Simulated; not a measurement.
# C_O in MgO (Fm-3m), charge +1, part 2 of 2

One charge state (+1) of a substitutional impurity in MgO (Fm-3m), run in a cell of 54 host atoms with 1 O taken out and 1 C put in.

Plane-wave PAW DFT, r2SCAN; relaxation and single points of a defect supercell at fixed charge in a uniform background.

So far: The starting structure; Relaxation, r2SCAN.

### 2. Relaxation, r2SCAN (continued)

Level of this step: plane-wave PAW DFT, r2SCAN; relaxation of all atoms of a defect supercell at fixed charge in a uniform background; PAW set soft_1.

The steps of the relaxation:

| step | energy less that of the first step (eV) | largest force component (eV/Å) |
| --- | --- | --- |
| 1 | 0.0000 | 3.1819 |
| 2 | -1.4047 | 1.4892 |
| 3 | -1.8801 | 0.0703 |
| 4 | -1.8775 | 0.1111 |
| 5 | -1.8829 | 0.0141 |

Relaxation step 4 was tried and not accepted.

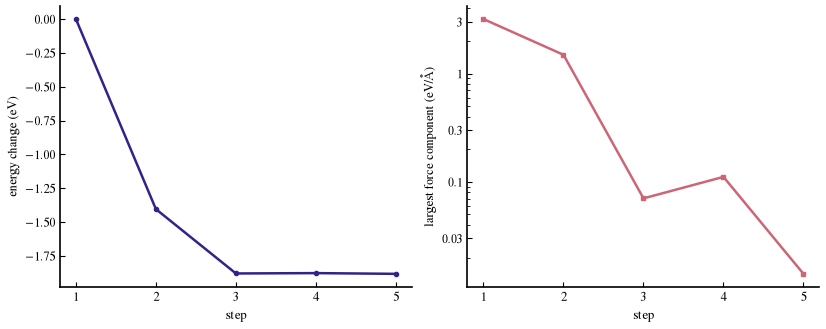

Energy and largest force along the relaxation.

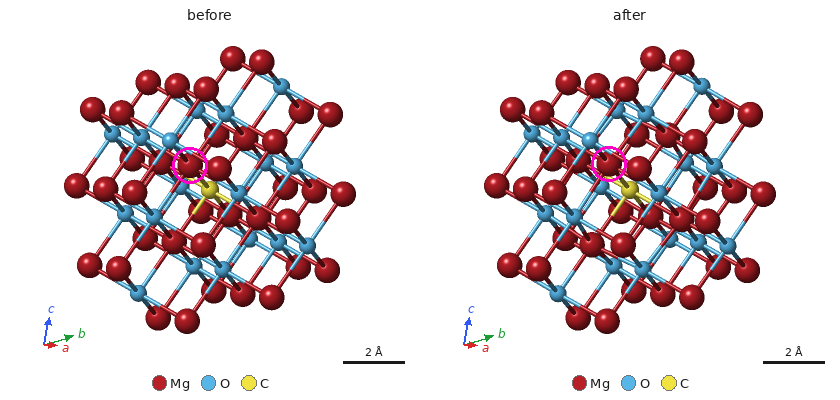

Before and after: the atoms that start within 5 Å of the centre. Mg47, which moves most, is ringed if it is among them.

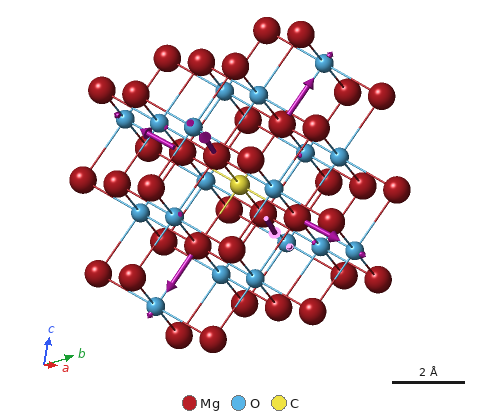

Displacements in the relaxation from the typed sites near the centre, exaggerated, the mean shift taken out; the longest in the cell stands for 0.13 Å.

The atoms that moved most (Å, from the sites as typed, ahead of the random displacement, the mean shift of all atoms taken out):

| atom | dx | dy | dz | length |
| --- | --- | --- | --- | --- |
| Mg47 | 0.005 | 0.130 | 0.006 | 0.130 |
| Mg33 | -0.007 | -0.130 | -0.006 | 0.130 |
| Mg51 | 0.002 | 0.008 | 0.129 | 0.129 |
| Mg35 | 0.128 | 0.006 | 0.002 | 0.129 |
| Mg45 | -0.128 | -0.007 | -0.002 | 0.129 |
| Mg29 | -0.002 | -0.007 | -0.128 | 0.128 |
| O42 | 0.000 | 0.020 | 0.000 | 0.020 |
| O14 | 0.000 | -0.020 | 0.000 | 0.020 |

The largest force component ends at 0.0141 eV/Å, within the tolerance of 0.02 eV/Å. The energy fell by 1.88 eV, counted from the randomly displaced start.

Neighbours of C28 at the end:

| atom | distance (Å) |
| --- | --- |
| Mg29 | 2.231 |
| Mg35 | 2.232 |
| Mg45 | 2.232 |
| Mg51 | 2.232 |
| Mg33 | 2.233 |
| Mg47 | 2.234 |
| O16 | 2.966 |
| O32 | 2.966 |
| O24 | 2.967 |
| O40 | 2.967 |
| O34 | 2.969 |
| O22 | 2.969 |
| O12 | 2.970 |
| O44 | 2.971 |
| O30 | 2.973 |
| O26 | 2.973 |

### 3. Single point

The relaxed structure is kept and the sampling changed to a 2×2×2 shifted mesh. This run also reports how far each state near the gap is spread, and the spin density at the nuclei.

The sampling is now a 2×2×2 shifted mesh.

Input file qp1_M1.point/input.yaml:

```yaml
crystal:
  checkpoint: "../qp1_M1.relax.run"
  host: checkpoint
total_charge: 1
basis:
  ecutwfc: 500
  xc_grid: 2
hamiltonian:
  xc: r2scan
  pseudopotentials: { kind: paw, paw: { folder: soft_1 } }
kpoints:
  mp_grid: { grid: [2, 2, 2], shift: [0.5, 0.5, 0.5] }
magnetization:
  spin_polarized: true
  initial_magnetization: 1
  spin_locking: { lock_magnetization: hard }
scf:
  occupations: { method: fermi_dirac, width: 0.01 }
  max_iter: 80
output:
  forces: true
  eigenvalues: true
  charged_corrections:
    epsilon: 3.24
    static_epsilon: 10.37
    defect_position: [0.5, 0.5, 0.5]
  eigenstates: { localisation: true }
  populations: true
  efg: {}
checkpoint:
  read: "../qp1_M1.relax.run"
  write: "../qp1_M1.point.run"
  compress: false
  write_wavefunctions: false
  write_every: 100000
```

Started as:

```
$ dft run input.yaml --threads 4 --pin off --max-ram 15073MiB --backend cpu --events-out ev --progress --plain --runs-dir out
```

Numbers of over 12 decimals in the logs are rounded to 6 here.

The log of the run:

```text
[...]
crystal.checkpoint: the structure is that of <dir>, a `relax` run, at its step 5: its result, under r2scan at a charge of 1 e; 54 atoms read, 0 with a starting moment; crystal.structure_sha256 for this input is
[...]
Crystal: 54 atoms, lattice volume = 502.776 Å³
Basis set: ecut = 500 eV, 12675 PW (Γ), exchange–correlation on 144×144×144 points (8 copies of the dense FFT grid, shifted against one another)
Bands: 269, of which v1, the nominal top of the filled ones, is band 215 counted from 1 (214 counted from 0)
Symmetry: 1 space group operations
[...]
k-points: 4 of 8 (time reversal used)
[...]
Stability of the state it starts from, as read at its close in the collinear treatment: not read, because the mixer in use, unlike msr1, does not test its closes by its own steps (another_mixer); its run was given moments
Starting moments: Σ|m| = 1 μB on 54 of 54 sites; this step starts from the density that it was given
[...]
SCF iter  15: F=-67139.535429 eV  HF=-67139.535429 eV  |F-HF|=3.49e-9  |Δ(HF+E_count)|=   9.05e-7  Δρ=5.87e-7 (↑5.87e-7 ↓5.11e-7)  dr2=1.53e-9  dr2_τ=3.77e-11  dr2_m=8.42e-10  M=1.000 μB ∫|m|=2.027 μB  ethr=1.00e-12  ⟨swp⟩=7.0  Hψ=8846  notcnv=0
SCF 1 converged in 15 iterations: F = -67139.535429 eV  dr2 = 1.53e-9
[...]
this state was not tested for a lower state beside it, because the mixer in use, unlike msr1, does not test its closes by its own steps (another_mixer; see scf.mixing.algorithm and scf.lower_state_search)
SCF converged after 15 iterations
Magnetization: 1.0000 μB (215.0000 up, 214.0000 down)
Absolute magnetization: 2.0437 μB (∫|ρ↑−ρ↓|, with the PAW one-centre terms)
[...]
Per-site moments (μB) at R_I (Å): [(-8.753220810082698e-6, 0.859447), (0.000544094, 0.866144), (-2.6201803179179346e-5, 0.865664), [... 51 left out ...]
Free energy (F): -67139.535429 eV
[...]
Internal energy: -67139.535429 eV  (E = F + TS)
E sigma→0 (E₀):  -67139.535429 eV
Fermi energy:    8.701964 (↑ 8.658233, ↓ 8.823416) eV
[...]
--- Forces (eV/Å), atoms counted from 1 ---
  atom   1  Mg    -0.00845493     0.00266867     0.00361202
  atom   2  O      0.00002676    -0.00497750    -0.00258905
  [... 9 atoms left out ...]
  atom  12  O     -0.02865062    -0.00023390     0.03838332
  [... 3 atoms left out ...]
  atom  16  O     -0.01907165     0.01601682    -0.00159398
  [... 7 atoms left out ...]
  atom  24  O     -0.00145368    -0.01824276     0.02128485
  [... 3 atoms left out ...]
  atom  28  C     -0.00249965     0.00523026     0.00405777
  atom  29  Mg     0.03232721     0.06634562    -0.03876052
  [... 3 atoms left out ...]
  atom  33  Mg     0.06833668    -0.03429026     0.06437801
  [... 1 atom left out ...]
  atom  35  Mg     0.02551140    -0.06397444    -0.03837516
  [... 9 atoms left out ...]
  atom  45  Mg    -0.02566165     0.06705700     0.03229797
  [... 1 atom left out ...]
  atom  47  Mg    -0.05879706     0.02781231    -0.06573184
  [... 3 atoms left out ...]
  atom  51  Mg    -0.03676563    -0.07315381     0.02226224
  [... 3 atoms left out ...]
  max |Σ_I F_I| component: 4.21e-2 eV/Å
--- PAW observables at the nuclei: V_zz in 10²¹ V/m², potentials from the cell's mean, atoms counted from 1 ---
  [... 22 lines on atoms farther from the defect left out ...]
  atom  12  O  V_zz =    +0.879466   η = 0.9032   by run symmetry: allowed
            electrostatic potential = -624.222383 V   contact ρ = 2153.625899 e/Å³   contact ρ_s (e/Å³): all electrons +0.180103, valence +0.268433
  [... 6 lines on atoms farther from the defect left out ...]
  atom  16  O  V_zz =    +1.038812   η = 0.7846   by run symmetry: allowed
[...]
atom  24  O  V_zz =    +1.040656   η = 0.7831   by run symmetry: allowed
[...]
atom  28  C  V_zz =    +0.267630   η = 0.4262   by run symmetry: allowed
[...]
atom  29  Mg V_zz =    -0.030400   η = 0.3301   by run symmetry: allowed
[...]
atom  33  Mg V_zz =    -0.139823   η = 0.0770   by run symmetry: allowed
[...]
atom  35  Mg V_zz =    -0.037345   η = 0.1327   by run symmetry: allowed
[...]
atom  45  Mg V_zz =    -0.036366   η = 0.1563   by run symmetry: allowed
[...]
atom  47  Mg V_zz =    -0.139076   η = 0.0543   by run symmetry: allowed
[...]
atom  51  Mg V_zz =    -0.037256   η = 0.1086   by run symmetry: allowed
[...]
--- Charged-cell corrections in eV (Makov–Payne, q = +1.000 e, ε = 3.240 of the electrons, 10.370 with the ions) ---
[...]
E_corr1          = +0.807157  (monopole, q²α_M/2εL)
  F Makov-Payne    = n/a  (the rows are of the electrons' constant alone; dft place-levels tells what screens the charge)
[...]
--- Band table (eV; the first three rows and the last of 8) ---
[...]
[... further k-points left out ...]
--- Löwdin populations: 54 sites ---
  site symbol       q [e]    m [muB]
     0     Mg      8.4258     0.0000
     1      O      7.4185     0.0006
  [... 9 atoms left out ...]
    11      O      7.3973     0.0499
  [... 3 atoms left out ...]
    15      O      7.3952    -0.0024
  [... 7 atoms left out ...]
    23      O      7.3952    -0.0024
  [... 3 atoms left out ...]
    27      C      5.0462     0.8385
    28     Mg      8.4319     0.0004
  [... 3 atoms left out ...]
    32     Mg      8.4334    -0.0074
  [... 1 atom left out ...]
    34     Mg      8.4318     0.0004
  [... 9 atoms left out ...]
    44     Mg      8.4318     0.0004
  [... 1 atom left out ...]
    46     Mg      8.4333    -0.0074
  [... 3 atoms left out ...]
    50     Mg      8.4319     0.0004
  [... 3 atoms left out ...]
  spilling = 0.008398 (of n_electrons = 429.000000)
```

Run time: 3.9 min. Hardware: 4 threads of Arm Neoverse V1, shared host; peak memory 3.9 GiB.

Reading the cycles: dr2 is the Hartree energy of the density residual (eV), the measure of convergence; HF is the Harris–Foulkes estimate of the energy, which meets the free energy F at convergence.

Under r2SCAN at a 2×2×2 shifted mesh the largest force component on this structure is 0.07 eV/Å.

States next to the filling edge at the first k-point, on the run's own zero (eigenstates.tsv). The participation number counts the atoms that a state is spread over, of 54; bands count from 0.

| spin | band | energy (eV) | occupation | participation | largest share on | share |
| --- | --- | --- | --- | --- | --- | --- |
| down | 208 | 7.244 | 1.00 | 27.3 | O2 | 0.07 |
| down | 209 | 7.322 | 1.00 | 23.8 | O2 | 0.08 |
| down | 210 | 7.330 | 1.00 | 25.2 | O2 | 0.07 |
| down | 211 | 7.529 | 1.00 | 25.5 | C28 | 0.06 |
| down | 212 | 7.585 | 1.00 | 27.2 | O36 | 0.05 |
| down | 213 | 7.951 | 1.00 | 5.7 | C28 | 0.39 |
| down | 214 | 9.842 | 0.00 | 2.6 | C28 | 0.62 |
| down | 215 | 9.945 | 0.00 | 2.6 | C28 | 0.61 |
| down | 216 | 14.038 | 0.00 | 53.2 | O14 | 0.02 |
| down | 217 | 15.890 | 0.00 | 52.6 | O2 | 0.03 |
| down | 218 | 16.522 | 0.00 | 51.3 | O26 | 0.03 |
| up | 209 | 7.291 | 1.00 | 22.9 | O2 | 0.08 |
| up | 210 | 7.305 | 1.00 | 24.0 | O2 | 0.07 |
| up | 211 | 7.475 | 1.00 | 22.7 | C28 | 0.10 |
| up | 212 | 7.501 | 1.00 | 20.8 | C28 | 0.14 |
| up | 213 | 7.706 | 1.00 | 11.5 | C28 | 0.25 |
| up | 214 | 7.863 | 1.00 | 8.8 | C28 | 0.28 |
| up | 215 | 9.629 | 0.00 | 2.6 | C28 | 0.61 |
| up | 216 | 14.016 | 0.00 | 53.3 | O50 | 0.02 |
| up | 217 | 15.872 | 0.00 | 52.7 | O2 | 0.03 |
| up | 218 | 16.510 | 0.00 | 50.9 | O34 | 0.03 |
| up | 219 | 16.523 | 0.00 | 50.4 | O32 | 0.03 |

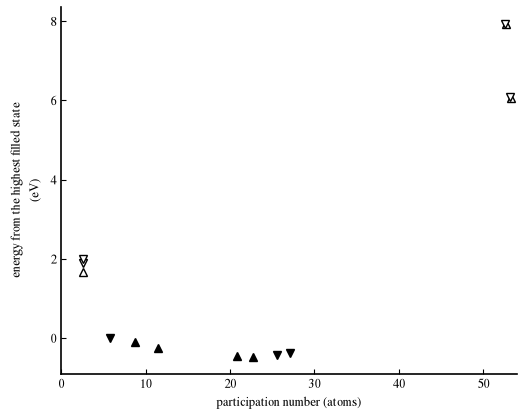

States next to the filling edge at the first k-point: energy against spread. Filled marks are occupied, open marks empty; triangles up and down are the spins.

Under r2SCAN at the first k-point of a 2×2×2 shifted mesh, the highest filled state is spin down, spread over 6 of 54 atoms, and the lowest empty one, 1.68 eV above it, is spin up, spread over 3 of 54 atoms.

Löwdin populations of the atoms near the centre, and their excess over far atoms of the same element, which can also hold differences between inequivalent host sites (the log counts sites from 0):

| atom | distance from the centre (Å) | electrons | excess |
| --- | --- | --- | --- |
| C28 | 0.01 | 5.046 | - |
| Mg35 | 2.23 | 8.432 | -0.001 |
| Mg29 | 2.23 | 8.432 | -0.001 |
| Mg47 | 2.23 | 8.433 | 0.000 |
| Mg51 | 2.24 | 8.432 | -0.001 |
| Mg33 | 2.24 | 8.433 | 0.000 |
| Mg45 | 2.24 | 8.432 | -0.001 |
| O24 | 2.96 | 7.395 | -0.026 |

The largest moments in the atoms' spheres: C28 0.57, O12 0.05, O44 0.05, O22 0.05, O34 0.05, Mg33 -0.01 μB.

Isotropic hyperfine couplings from the contact spin densities (Fermi contact term with core polarisation, no dipolar part), the largest:

| atom | isotope | distance from the centre (Å) | contact spin density (e/Å³) | A (MHz) |
| --- | --- | --- | --- | --- |
| C28 | 13C | 0.01 | 0.277 | 46.1 |
| O22 | 17O | 2.97 | 0.181 | -16.3 |
| O34 | 17O | 2.97 | 0.181 | -16.3 |
| O12 | 17O | 2.96 | 0.180 | -16.2 |
| O44 | 17O | 2.98 | 0.180 | -16.2 |
| Mg33 | 25Mg | 2.24 | -0.300 | 12.2 |
| Mg47 | 25Mg | 2.23 | -0.299 | 12.2 |
| Mg29 | 25Mg | 2.23 | 0.203 | -8.2 |
| Mg35 | 25Mg | 2.23 | 0.202 | -8.2 |
| Mg45 | 25Mg | 2.24 | 0.202 | -8.2 |

From the caveats of place-levels on the r2SCAN run of this state at a 2×2×2 shifted mesh, each cut to its opening words:

- charge +1 (1 μB): its alignment with the host at atomic sites is doubtful: the cell is too small to show whether the defect's potential has decayed: take a larger one
- charge +1 (1 μB): flagged: stability check not made

### 4. Summary of results

| Quantity | Value |
| --- | --- |
| charge | +1 |
| total moment | 1.00 μB, locked in the input |
| energy over the lowest state of this charge, uncorrected | 0.52 eV |
| energy gained in the first finished relaxation of this state as set up | 1.88 eV, from the randomly displaced start |
| largest displacement from the ideal sites | 0.13 Å |
| neighbours of C28 | Mg 2.23, Mg 2.23, Mg 2.23, Mg 2.23, Mg 2.23, Mg 2.23 Å |
| correction by place-levels, image charge and alignment (r2SCAN) | 0.28 eV |
| move of C28 off its site | 0.00 Å |
| highest filled state at the first k-point | spin down, spread over 6 of 54 atoms |
| lowest empty state at the first k-point | 1.68 eV above it, spin up, spread over 3 of 54 atoms |
| largest moment in an atom's sphere | 0.57 μB on C28 |
| largest contact hyperfine coupling | 46 MHz (13C, C28) |

In words: At charge +1 the cell relaxes by 1.88 eV from its start (a figure that depends in part on that start) in its first finished relaxation; after the last one (r2SCAN) atoms stand up to 0.13 Å from the ideal sites; at the first k-point the highest filled state is spread over 6 of 54 atoms and the lowest empty one lies 1.68 eV above it. place-levels (r2SCAN) holds charge +1 at 3 μB (lowest) and 1 μB (0.52 eV over the lowest), and puts (+1/0) at 1.80 eV above the valence top, with a gap of 5.68 eV. Another run of this charge, with another spin or start, lies 0.52 eV lower under r2SCAN at a 2×2×2 shifted mesh, so this is not the ground state. The energy fell by 1.883 eV from the randomly displaced start; against the sites as typed, Mg47 ends farthest off, by 0.13 Å, once the mean shift is taken out. What this leaves open: the images are only 8.9 Å apart; r2SCAN makes the gap too small and tends to spread out bound carriers.

[Logs are printed without paths, hosts, clocks, repeated set-up lines and the standing remarks that a program may print on its own settings, such as how far it seeks lower states.]

[Hosts, paths, dates, database ids (printed as entryN), source tags and the programs' standing remarks are cut or masked in the printed files.]

[A defect's name tells the site on which it was built; relaxed atoms can leave that site.]

[For some hosts the program warned that the k-mesh of the response run may be too coarse for force constants and the static dielectric constant; such warnings are not shown here.]
